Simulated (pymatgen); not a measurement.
# Replacing Pd by Pt in SrPd: what the powder lines tell

SrPd, orthorhombic, space group Cmcm (No. 63), with a = 4.252 Å, b = 11.339 Å and c = 4.522 Å (computed by DFT). Kinematic patterns for neutrons of 2.41 Å, with 30 % of the Pd atoms replaced at random by Pt. Each pattern is scaled to its strongest line.

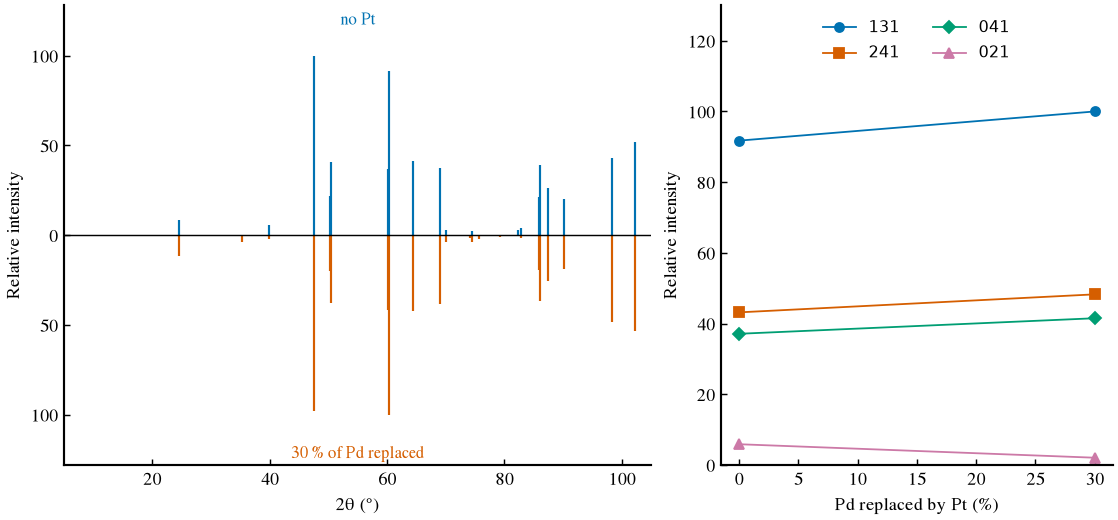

(131) at 60.39° changes most, from 92 % of the strongest line to 100 %. The cell was kept fixed, so the lines stay where they are; in a real solid solution the lattice constants would change too and shift them. The structure is taken as given: this run doesn't tell whether it is the form that the compound takes at room conditions.

Measured cost of the runs behind these results (pymatgen, neutron powder pattern, SrPd): 2 runs, 1.5 s each, on 1 thread of Arm Neoverse V1, shared host.
